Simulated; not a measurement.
**Preparing CaWO4 (I4_1/a) as a host crystal**

Aim: the runs on the perfect crystal CaWO4 (I4_1/a) that a defect calculation needs first.

Main program and level: unnamed code; plane-wave PAW DFT, r2SCAN; relaxation of the host's cell and atoms, in the first sound run; inputs show where later runs differ.

## (1) The starting structure

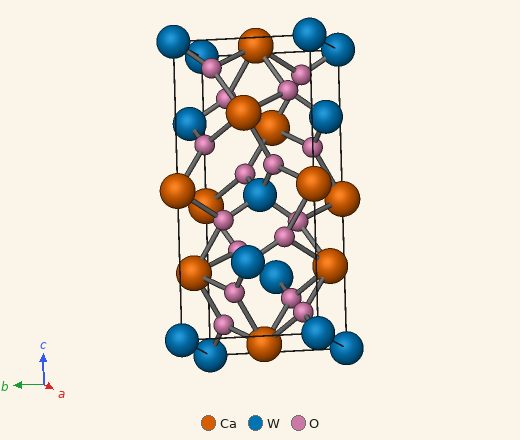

Start, viewed from a free direction; calcium orange, tungsten blue, oxygen pink. This picture shows the conventional cell, with its axes. Bonds to atoms that aren't drawn are left out. Some periodic images of atoms are drawn too.

## (2) Host cell relaxation

Lattice and positions are set free, within the symmetry that the program keeps.

cell/input.yaml reads:

```yaml
crystal:
  lattice:
    - [-2.6279967, 2.6279967, 5.6743406]
    - [2.6279967, -2.6279967, 5.6743406]
    - [2.6279967, 2.6279967, -5.6743406]
  atoms:
    - { symbol: Ca, position: [0.25, 0.75, 0.5] }
    - { symbol: Ca, position: [0.5, 0.5, 0.0] }
    - { symbol: W, position: [0.75, 0.25, 0.5] }
    - { symbol: W, position: [0.0, 0.0, 0.0] }
    - { symbol: O, position: [0.15531108, 0.75900123, 0.08703817] }
    - { symbol: O, position: [0.67196306, 0.06827291, 0.91296183] }
    - { symbol: O, position: [0.59468892, 0.49099877, 0.41296183] }
    - { symbol: O, position: [0.07803694, 0.18172709, 0.58703817] }
    - { symbol: O, position: [0.50900123, 0.92196306, 0.10369015] }
    - { symbol: O, position: [0.81827291, 0.40531108, 0.89630985] }
    - { symbol: O, position: [0.24099877, 0.32803694, 0.39630985] }
    - { symbol: O, position: [0.93172709, 0.84468892, 0.60369015] }
basis:
  ecutwfc: 500
  xc_grid: 2
hamiltonian:
  xc: r2scan
kpoints:
  mp_grid: { grid: [8, 8, 8] }
scf:
  occupations: { method: fixed }
  max_iter: 100
relax:
  f_tol: 0.005
  max_steps: 60
  cell: {}
output:
  forces: true
  stress: true
checkpoint:
  write: "../cell.run"
  compress: false
  write_wavefunctions: false
  write_every: 100000
```

The run is started by

```
> dft run input.yaml --threads 4 --pin off --max-ram 7536MiB --backend cpu --events-out ev --progress --plain --runs-dir out
```

Numbers of over 12 decimals in the logs are rounded to 6 here.

The program printed:

```text
[... repeated set-up lines and file paths are left out, and long positions are rounded to six places ...]
Engine: dft, x86_64-unknown-linux-gnu
Pseudopotentials: kind: paw
Pseudopotential: Ca, paw, valence charge 10, recommended cutoff 500 eV (meta_gga), Ca.paw
Pseudopotential: W, paw, valence charge 14, recommended cutoff 500 eV (meta_gga), W.paw
Pseudopotential: O, paw, valence charge 6, recommended cutoff 500 eV (meta_gga), O.paw
Functional definition: r2SCAN
  parameter k0 = 0.174
  parameter k1 = 0.065
  parameter a1 = 4.9479
  exchange = r2scan_x(k0 = k0, k1 = k1, a1 = a1)
  correlation = r2scan_c
Crystal: 12 atoms, lattice volume = 156.756 Å³
Basis set: ecut = 500 eV, 4037 PW (Γ), exchange–correlation on 100×100×100 points (8 copies of the dense FFT grid, shifted against one another)
Bands: 60, of which v1, the nominal top of the filled ones, is band 48 counted from 1 (47 counted from 0)
Symmetry: 8 space group operations
Space group: I41/a (ITA 88), of the structure as read, at distance tolerance 5.4e-5 Å
k-points: 78 of 512
Non-local potential: Ca, projectors of the file, l = 0: 3, l = 1: 2, l = 2: 2
Non-local potential: W, projectors of the file, l = 0: 3, l = 1: 2, l = 2: 2, l = 3: 1
Non-local potential: O, projectors of the file, l = 0: 2, l = 1: 2, l = 2: 1
PAW form: soft (Blöchl's): semilocal exchange-correlation on the pseudo side does not see the compensation charge
PAW frozen core: Ca, regenerated for the run's functional (the file was generated under x = pbe(κ = 0.804, μ = 0.219515), c = pbe(β = 0.066725))
PAW frozen core: W, regenerated for the run's functional (the file was generated under x = pbe(κ = 0.804, μ = 0.219515), c = pbe(β = 0.066725))
PAW frozen core: O, regenerated for the run's functional (the file was generated under x = pbe(κ = 0.804, μ = 0.219515), c = pbe(β = 0.066725))
PAW one-centre angular grid: Ca, 302 points (default); XC on 160 Gauss nodes
PAW one-centre angular grid: W, 590 points (default); XC on 160 Gauss nodes
PAW one-centre angular grid: O, 302 points (default); XC on 160 Gauss nodes
Initial density: superposition of atomic densities (neutral atoms: chi_scale 0, normalization atom), corrected by the library's trained network
Initial wavefunctions: pseudopotential atomic-orbital guess
Functional: x = r2scan, c = r2scan; τ floored in thin density (d = 2e-4 eV/Å³)
SCF iter   1: F=—  HF=-29000.139659 eV  |F-HF|=—  |Δ(HF+E_count)|=         —  Δρ=9.78e-3  dr2=1.93e-1  dr2_τ=7.64e-1  ethr=1.77e-3  ⟨swp⟩=5.0  Hψ=16181  notcnv=0  defer=743
preconditioner: auto → Resta (q_TF=auto, 2.514 Å⁻¹)  ε∞=4.0  [insulator: Δε(μ)=4.668 eV  Ē_g=14.824 eV  n_scr=36 (ndim 8)  ℏωp=25.9 eV  f_vac=0.040  ε∞_Penn≈4.0]
SCF iter   2: F=—  HF=-29000.301805 eV  |F-HF|=—  |Δ(HF+E_count)|=   1.62e-1  Δρ=5.40e-3  dr2=1.62e-2  dr2_τ=1.33e-2  ethr=2.01e-4  ⟨swp⟩=2.0  Hψ=7978  notcnv=0  defer=754
SCF iter   3: F=—  HF=-29000.301783 eV  |F-HF|=—  |Δ(HF+E_count)|=   2.20e-5  Δρ=2.48e-3  dr2=5.76e-3  dr2_τ=4.90e-4  ethr=1.68e-5  ⟨swp⟩=2.0  Hψ=6088  notcnv=0  defer=468
automatic band count: iteration 3 solves 56 bands in place of 60: the levels show a gap, and the empty bands left out lie too high to hold charge; the band table lists the bands solved (type scf.n_extra_bands for more)
SCF iter   4: F=—  HF=-29000.301312 eV  |F-HF|=—  |Δ(HF+E_count)|=   4.71e-4  Δρ=4.06e-4  dr2=1.75e-4  dr2_τ=3.14e-5  ethr=6.00e-6  ⟨swp⟩=2.0  Hψ=7312  notcnv=0  defer=468
SCF iter   5: F=—  HF=-29000.301359 eV  |F-HF|=—  |Δ(HF+E_count)|=   4.77e-5  Δρ=1.05e-4  dr2=2.28e-5  dr2_τ=1.70e-6  ethr=1.82e-7  ⟨swp⟩=3.0  Hψ=9180  notcnv=0  defer=313
SCF iter   6: F=—  HF=-29000.301442 eV  |F-HF|=—  |Δ(HF+E_count)|=   8.33e-5  Δρ=1.65e-5  dr2=3.78e-7  dr2_τ=5.64e-8  ethr=2.37e-8  ⟨swp⟩=2.0  Hψ=5780  notcnv=0  defer=312
SCF iter   7: F=-29000.301443 eV  HF=-29000.301443 eV  |F-HF|=1.26e-8  |Δ(HF+E_count)|=   3.16e-7  Δρ=3.77e-6  dr2=2.52e-8  dr2_τ=2.62e-9  ethr=1.04e-10  ⟨swp⟩=4.5  Hψ=14862  notcnv=0
SCF 1 converged in 7 iterations: F = -29000.301443 eV  dr2 = 2.52e-8
  greatest PAW one-centre occupation: 0.999 electrons in one spin orbital (limit 2), on the W atom at site 3 (counted from 0), in its partial waves of l = 0
relax step   1: F+E_penalty+E_count = -29000.30144282 eV  Δ(F+E_penalty+E_count) = +0.000e0 eV  max|allowed force component| = 3.104e-1 eV/Å  Δτ_max = 0.0000 Å  P = -2.386 GPa  Ω = 156.756 Å³  (7 SCF iters, dr2 threshold 1.00e-7 eV, accepted)
[... the SCF cycles and remarks between the steps are left out from here to the last step ...]
relax step   2: F+E_penalty+E_count = -29000.31971100 eV  Δ(F+E_penalty+E_count) = -1.827e-2 eV  max|allowed force component| = 2.024e-2 eV/Å  Δτ_max = 0.0055 Å  P = +0.174 GPa  Ω = 155.540 Å³  energy of the carried Pulay correction = +6.658e-4 eV  (6 SCF iters, dr2 threshold 1.20e-6 eV, accepted)
relax step   3: F+E_penalty+E_count = -29000.31989331 eV  Δ(F+E_penalty+E_count) = -1.823e-4 eV  max|allowed force component| = 1.071e-2 eV/Å  Δτ_max = 0.0078 Å  P = +0.043 GPa  Ω = 155.802 Å³  energy of the carried Pulay correction = +5.220e-4 eV  (6 SCF iters, dr2 threshold 9.56e-8 eV, accepted)
relax step   4: F+E_penalty+E_count = -29000.31993371 eV  Δ(F+E_penalty+E_count) = -4.039e-5 eV  max|allowed force component| = 9.524e-4 eV/Å  Δτ_max = 0.0025 Å  P = -0.021 GPa  Ω = 155.902 Å³  energy of the carried Pulay correction = +4.673e-4 eV  (5 SCF iters, dr2 threshold 7.16e-9 eV, accepted)
Initial wavefunctions: pseudopotential atomic-orbital guess (no wavefunctions were taken with the density)
iter 1 solved again at ethr=1.92e-8 eV; its pass at ethr=3.10e-3 eV (dr2=1.84e-5 eV) is discarded
SCF iter   1: F=—  HF=-29000.319350 eV  |F-HF|=—  |Δ(HF+E_count)|=         —  Δρ=1.94e-5  dr2=6.23e-8  dr2_τ=3.91e-7  ethr=1.92e-8  ⟨swp⟩=4.0  Hψ=30152  notcnv=0  defer=780
SCF iter   2: F=—  HF=-29000.319432 eV  |F-HF|=—  |Δ(HF+E_count)|=   8.20e-5  Δρ=1.01e-5  dr2=1.96e-8  dr2_τ=1.90e-8  ethr=6.49e-11  ⟨swp⟩=2.8  Hψ=7485  notcnv=0  defer=750
SCF iter   3: F=—  HF=-29000.319432 eV  |F-HF|=—  |Δ(HF+E_count)|=   3.06e-8  Δρ=2.86e-6  dr2=1.07e-8  dr2_τ=2.46e-9  ethr=2.04e-11  ⟨swp⟩=2.0  Hψ=6574  notcnv=0  defer=750
SCF iter   4: F=—  HF=-29000.319432 eV  |F-HF|=—  |Δ(HF+E_count)|=   1.64e-9  Δρ=3.47e-7  dr2=1.91e-10  dr2_τ=1.51e-11  ethr=1.11e-11  ⟨swp⟩=2.0  Hψ=5640  notcnv=0  defer=750
SCF iter   5: F=-29000.319432 eV  HF=-29000.319432 eV  |F-HF|=3.64e-12  |Δ(HF+E_count)|=  6.18e-11  Δρ=1.50e-7  dr2=3.78e-11  dr2_τ=3.76e-12  ethr=1.00e-12  ⟨swp⟩=5.0  Hψ=16144  notcnv=0
SCF 5 converged in 5 iterations: F = -29000.319432 eV  dr2 = 3.78e-11
relax step   5: F+E_penalty+E_count = -29000.31943229 eV  Δ(F+E_penalty+E_count) = +5.014e-4 eV  max|allowed force component| = 1.044e-3 eV/Å  Δτ_max = 0.0000 Å  P = -0.017 GPa  Ω = 155.902 Å³  stress off target by 1.70e-2 GPa  SCF on the basis re-selected at this cell (its energy is not comparable with the rows above)  (5 SCF iters)
basis re-selected at this cell: Δ(F+E_penalty+E_count) = +5.014e-4 eV, ΔP = +0.004 GPa vs the last step (what re-selecting the basis moved, of the pressure what is left beyond the Pulay correction that the steps carried, after the strain that the cell walked [...]
SCF converged after 5 iterations
Free energy (F): -29000.319432 eV
Harris-Foulkes:  -29000.319432 eV  (|F-HF|=3.64e-12)
Internal energy: -29000.319432 eV  (E = F + TS)
E sigma→0 (E₀):  -29000.319432 eV
Fermi energy:    6.920768 eV
--- Per-component energies (eV) ---
  E_band       = -881.956285
  E_kinetic    = 2861.679164
  E_local      = -6392.577549  (includes V_loc(G=0)·N_el)
  E_nonlocal   = 505.029878
  E_hartree    = 2235.959957
  E_xc         = -1357.767201
  E_vxc        = -1752.278990  (∫ρ·V_xc dr)
  E_paw        = -20191.844340  (= ΣΔE_a)
  E_vpaw       = -681.285839  (= ΣTr[D̂ρ^β])
  E_aug_tail   = 0.008091  (compensation charges beyond the density's cutoff)
  E_vtau       = 105.548951  (kinetic-family band-sum trace: ∫τ·v_τ [+ j·A + Jᵃ·Aᵃ] dr)
  E_ewald      = -6658.934678
  E_core_change = -1.872755  (= ΣΔE_core)
  E_smearing   = -0.000000  (= −TS)
  E_closure    = 0.000000  (closes the sum)
  Σ components = -29000.319432   (vs F -29000.319432, Δ=0.00e0)
--- Forces (eV/Å), atoms counted from 1 ---
  atom   1  Ca     0.00000000     0.00000000     0.00000000
  atom   2  Ca     0.00000000     0.00000000     0.00000000
  atom   3  W      0.00000000    -0.00000000     0.00000000
  atom   4  W      0.00000000     0.00000000     0.00000000
  atom   5  O      0.00005451     0.00104428    -0.00068812
  atom   6  O     -0.00005451    -0.00104428    -0.00068812
  atom   7  O     -0.00005451    -0.00104428     0.00068812
  atom   8  O      0.00005451     0.00104428     0.00068812
  atom   9  O     -0.00104428     0.00005451    -0.00068812
  atom  10  O      0.00104428    -0.00005451    -0.00068812
  atom  11  O      0.00104428    -0.00005451     0.00068812
  atom  12  O     -0.00104428     0.00005451     0.00068812
  max |Σ_I F_I| component: 2.82e-18 eV/Å
--- Stress (GPa, compression-positive) ---
       -0.017050      -0.000001       0.000000
        0.000001      -0.017050       0.000000
       -0.000000       0.000000      -0.016969
  P = ⅓ Tr σ = -0.0170 GPa (-0.170 kbar)
--- Relaxed structure (4 steps of the walk, 4 accepted, 1 SCFs on fresh bases) ---
  F+E_penalty+E_count = -29000.31943229 eV   max|allowed force component| = 1.044e-3 eV/Å   (the final SCF, on the basis selected at the relaxed cell)
  cell:  # Å, volume = 155.9017 Å³
    - [-2.621561, 2.621561, 5.671144]
    - [2.621561, -2.621561, 5.671144]
    - [2.621561, 2.621561, -5.671144]
  atoms:
    - { symbol: Ca, position: [0.25, 0.750000, 0.500000] }
    - { symbol: Ca, position: [0.500000, 0.500000, 0] }
    - { symbol: W, position: [0.750000, 0.25, 0.500000] }
    - { symbol: W, position: [0, 0, 0] }
    - { symbol: O, position: [0.155325, 0.760526, 0.087810] }
    - { symbol: O, position: [0.672716, 0.067515, 0.912190] }
    - { symbol: O, position: [0.594675, 0.489474, 0.412190] }
    - { symbol: O, position: [0.077284, 0.182485, 0.587810] }
    - { symbol: O, position: [0.510526, 0.922716, 0.105201] }
    - { symbol: O, position: [0.817515, 0.405325, 0.894799] }
    - { symbol: O, position: [0.239474, 0.327284, 0.394799] }
    - { symbol: O, position: [0.932485, 0.844675, 0.605201] }
```

Run time: 56 s. Hardware: 4 threads of Intel Xeon Platinum 8375C at 2.90GHz (Ice Lake), shared host; peak memory 1.2 GiB; 3.7 min of CPU time.

The steps of the relaxation:

```tsv
step	energy less that of the first step (eV)	largest force component (eV/Å)	pressure (GPa)	volume (Å³)
1	0.0000	0.3104	-2.39	156.76
2	-0.0183	0.0202	0.17	155.54
3	-0.0184	0.0107	0.04	155.80
4	-0.0185	0.0010	-0.02	155.90
5*	-0.0180	0.0010	-0.02	155.90
```

Relaxation steps marked * repeat the geometry before them on a plane-wave basis chosen anew for their cell, so energy and pressure can jump there.

Forces are held to the 8 operations that the run works with; a distortion that breaks them can't arise in this run.

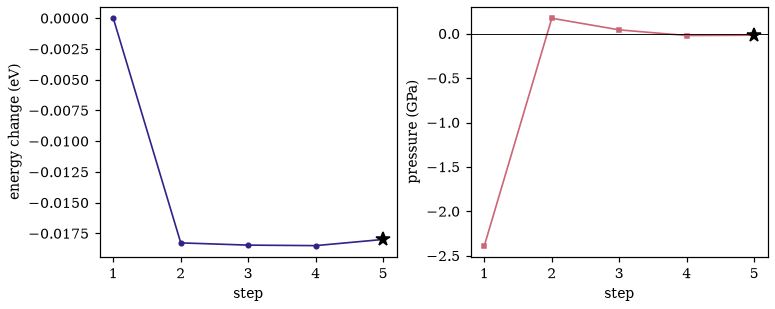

Energy and pressure along the relaxation. Stars mark steps on a basis chosen anew.

```tsv
conventional cell, symmetrised	before	after	change
a (Å)	5.256	5.243	-0.2 %
b (Å)	5.256	5.243	-0.2 %
c (Å)	11.349	11.342	-0.1 %
volume (Å³/atom)	13.06	12.99	-0.5 %
```

Numbers from this step:

| Quantity | Value |
| --- | --- |
| pressure | -0.01702 GPa |

The relaxation ends with a largest force component of 0.0010 eV/Å and a pressure of -0.02 GPa.

## (3) Primitive cell on a dense mesh

A dense mesh gives the host's converged energy, against which the supercell's sampling is tested.

This step: plane-wave PAW DFT, r2SCAN; single point of the host's primitive cell on a dense mesh.

dense/input.yaml reads:

```yaml
crystal:
  lattice:
    - [-2.6215614951, 2.6215614951, 5.6711441492]
    - [2.6215614951, -2.6215614951, 5.6711441492]
    - [2.6215614951, 2.6215614951, -5.6711441492]
  atoms:
    - { symbol: Ca, position: [0.25, 0.75, 0.5] }
    - { symbol: Ca, position: [0.5, 0.5, 0.0] }
    - { symbol: W, position: [0.75, 0.25, 0.5] }
    - { symbol: W, position: [0.0, 0.0, 0.0] }
    - { symbol: O, position: [0.1553248846, 0.7605257443, 0.0878100127] }
    - { symbol: O, position: [0.6727157316, 0.0675148719, 0.9121899873] }
    - { symbol: O, position: [0.5946751154, 0.4894742557, 0.4121899873] }
    - { symbol: O, position: [0.0772842684, 0.1824851281, 0.5878100127] }
    - { symbol: O, position: [0.5105257443, 0.9227157316, 0.1052008597] }
    - { symbol: O, position: [0.8175148719, 0.4053248846, 0.8947991403] }
    - { symbol: O, position: [0.2394742557, 0.3272842684, 0.3947991403] }
    - { symbol: O, position: [0.9324851281, 0.8446751154, 0.6052008597] }
basis:
  ecutwfc: 500
  xc_grid: 2
hamiltonian:
  xc: r2scan
kpoints:
  mp_grid: { grid: [8, 8, 8] }
scf:
  occupations: { method: fermi_dirac, width: 0.01 }
  max_iter: 80
```

The program printed:

```text
[...]
Crystal: 12 atoms, lattice volume = 155.902 Å³
Basis set: ecut = 500 eV, 4029 PW (Γ), exchange–correlation on 100×100×100 points (8 copies of the dense FFT grid, shifted against one another)
Bands: 60, of which v1, the nominal top of the filled ones, is band 48 counted from 1 (47 counted from 0)
Symmetry: 8 space group operations
[...]
k-points: 78 of 512
[...]
SCF iter   1: F=—  HF=-29000.152127 eV  |F-HF|=—  |Δ(HF+E_count)|=         —  Δρ=9.65e-3  dr2=1.84e-1  dr2_τ=7.92e-1  ethr=1.77e-3  ⟨swp⟩=7.6  Hψ=20407  notcnv=0  defer=14
[...]
SCF iter   7: F=-29000.319432 eV  HF=-29000.319432 eV  |F-HF|=9.34e-9  |Δ(HF+E_count)|=   3.02e-7  Δρ=3.65e-6  dr2=2.41e-8  dr2_τ=1.91e-9  ethr=1.62e-10  ⟨swp⟩=2.1  Hψ=8355  notcnv=0
SCF 1 converged in 7 iterations: F = -29000.319432 eV  dr2 = 2.41e-8
[...]
SCF converged after 7 iterations
Free energy (F): -29000.319432 eV
[...]
Internal energy: -29000.319432 eV  (E = F + TS)
E sigma→0 (E₀):  -29000.319432 eV
Fermi energy:    9.226266 eV
[...]
```

The job ended after 10 s (4 threads; peak memory 1.2 GiB).

## (4) Self-consistent run

This step: plane-wave PAW DFT, r2SCAN; single point of the defect-free supercell, a test of its k-points.

System of this step: CaWO4 (I4_1/a). The cell holds 48 atoms: 8 Ca, 8 W and 32 O. Its edges and angles: a = 7.415 Å, b = 7.415 Å, c = 11.342 Å, α = 90.0°, β = 90.0°, γ = 90.0°.

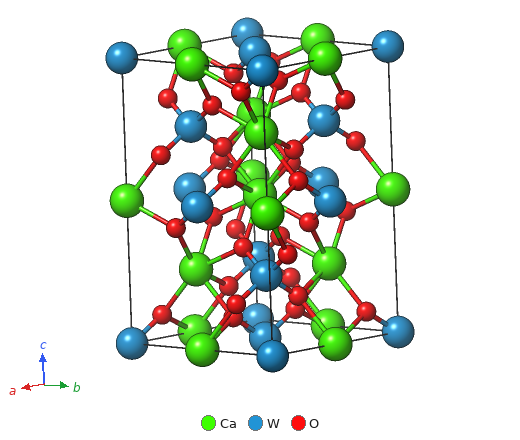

The cell of this step (calcium green, tungsten blue, oxygen red). Bonds to atoms that aren't drawn are left out. Some periodic images of atoms are drawn too.

pristine.sampling/input.yaml reads:

```yaml
crystal:
  lattice:
    - [5.2431229901, 5.2431229901, 0.0]
    - [-5.2431229901, 5.2431229901, 0.0]
    - [0.0, 0.0, 11.3422882984]
  atoms:
    - { symbol: Ca, position: [0.25, 0.25, 0.75] }
    - { symbol: Ca, position: [0.25, 0.75, 0.25] }
    - { symbol: Ca, position: [0.75, 0.25, 0.25] }
    - { symbol: Ca, position: [0.75, 0.75, 0.75] }
    - { symbol: Ca, position: [0.0, 0.0, 0.5] }
    - { symbol: Ca, position: [0.0, 0.5, 0.0] }
    - { symbol: Ca, position: [0.5, 0.0, 0.0] }
    - { symbol: Ca, position: [0.5, 0.5, 0.5] }
    - { symbol: W, position: [0.25, 0.25, 0.25] }
    - { symbol: W, position: [0.25, 0.75, 0.75] }
    - { symbol: W, position: [0.75, 0.25, 0.75] }
    - { symbol: W, position: [0.75, 0.75, 0.25] }
    - { symbol: W, position: [0.0, 0.0, 0.0] }
    - { symbol: W, position: [0.0, 0.5, 0.5] }
    - { symbol: W, position: [0.5, 0.0, 0.5] }
    - { symbol: W, position: [0.5, 0.5, 0.0] }
    - { symbol: O, position: [0.0439050063, 0.1973995701, 0.9140203081] }
    - { symbol: O, position: [0.0439050063, 0.6973995701, 0.4140203081] }
    - { symbol: O, position: [0.5439050063, 0.1973995701, 0.4140203081] }
    - { symbol: O, position: [0.5439050063, 0.6973995701, 0.9140203081] }
    - { symbol: O, position: [0.4560949937, 0.3026004299, 0.9140203081] }
    - { symbol: O, position: [0.4560949937, 0.8026004299, 0.4140203081] }
    - { symbol: O, position: [0.9560949937, 0.3026004299, 0.4140203081] }
    - { symbol: O, position: [0.9560949937, 0.8026004299, 0.9140203081] }
    - { symbol: O, position: [0.2060949937, 0.0526004299, 0.3359796919] }
    - { symbol: O, position: [0.2060949937, 0.5526004299, 0.8359796919] }
    - { symbol: O, position: [0.7060949937, 0.0526004299, 0.8359796919] }
    - { symbol: O, position: [0.7060949937, 0.5526004299, 0.3359796919] }
    - { symbol: O, position: [0.2939050063, 0.4473995701, 0.3359796919] }
    - { symbol: O, position: [0.2939050063, 0.9473995701, 0.8359796919] }
    - { symbol: O, position: [0.7939050063, 0.4473995701, 0.8359796919] }
    - { symbol: O, position: [0.7939050063, 0.9473995701, 0.3359796919] }
    - { symbol: O, position: [0.0526004299, 0.2939050063, 0.1640203081] }
    - { symbol: O, position: [0.0526004299, 0.7939050063, 0.6640203081] }
    - { symbol: O, position: [0.5526004299, 0.2939050063, 0.6640203081] }
    - { symbol: O, position: [0.5526004299, 0.7939050063, 0.1640203081] }
    - { symbol: O, position: [0.4473995701, 0.2060949937, 0.1640203081] }
    - { symbol: O, position: [0.4473995701, 0.7060949937, 0.6640203081] }
    - { symbol: O, position: [0.9473995701, 0.2060949937, 0.6640203081] }
    - { symbol: O, position: [0.9473995701, 0.7060949937, 0.1640203081] }
    - { symbol: O, position: [0.1973995701, 0.4560949937, 0.5859796919] }
    - { symbol: O, position: [0.1973995701, 0.9560949937, 0.0859796919] }
    - { symbol: O, position: [0.6973995701, 0.4560949937, 0.0859796919] }
    - { symbol: O, position: [0.6973995701, 0.9560949937, 0.5859796919] }
    - { symbol: O, position: [0.3026004299, 0.0439050063, 0.5859796919] }
    - { symbol: O, position: [0.3026004299, 0.5439050063, 0.0859796919] }
    - { symbol: O, position: [0.8026004299, 0.0439050063, 0.0859796919] }
    - { symbol: O, position: [0.8026004299, 0.5439050063, 0.5859796919] }
basis:
  ecutwfc: 500
  xc_grid: 2
hamiltonian:
  xc: r2scan
kpoints:
  mp_grid: { grid: [1, 1, 1] }
scf:
  occupations: { method: fermi_dirac, width: 0.01 }
  max_iter: 80
```

The program printed:

```text
[...]
Crystal: 48 atoms, lattice volume = 623.607 Å³
Basis set: ecut = 500 eV, 15865 PW (Γ), exchange–correlation on 120×120×180 points (8 copies of the dense FFT grid, shifted against one another)
Bands: 240, of which v1, the nominal top of the filled ones, is band 192 counted from 1 (191 counted from 0)
Symmetry: 32 space group operations
[...]
k-points: 1
[...]
SCF iter   1: F=—  HF=-115999.981381 eV  |F-HF|=—  |Δ(HF+E_count)|=         —  Δρ=1.04e-2  dr2=8.40e-1  dr2_τ=3.22e0  ethr=1.77e-3  ⟨swp⟩=6.0  Hψ=1016  notcnv=0  defer=16
[...]
SCF iter   7: F=-116000.629994 eV  HF=-116000.629994 eV  |F-HF|=3.95e-8  |Δ(HF+E_count)|=   1.08e-6  Δρ=4.03e-6  dr2=1.13e-7  dr2_τ=1.42e-8  ethr=1.62e-10  ⟨swp⟩=2.0  Hψ=418  notcnv=0
SCF 1 converged in 7 iterations: F = -116000.629994 eV  dr2 = 1.13e-7
[...]
SCF converged after 7 iterations
Free energy (F): -116000.629994 eV
[...]
Internal energy: -116000.629994 eV  (E = F + TS)
E sigma→0 (E₀):  -116000.629994 eV
Fermi energy:    9.235856 eV
[...]
```

The job ended after 3.1 s (4 threads; peak memory 1.1 GiB).

Numbers from this step:

| Quantity | Value |
| --- | --- |
| energy over dense mesh | 0.01349 eV/atom |

(Part 1 of 3 ends here.)

[Logs are printed without paths, hosts, clocks, repeated set-up lines and the standing remarks that a program may print on its own settings, such as how far it seeks lower states.]

[Hosts, paths, dates, database ids (printed as entryN), source tags and the programs' standing remarks are cut or masked in the printed files.]

[Runs of the host that timed out are not shown.]

[For some hosts the program warned that the k-mesh of the response run may be too coarse for force constants and the static dielectric constant; such warnings are not always shown.]
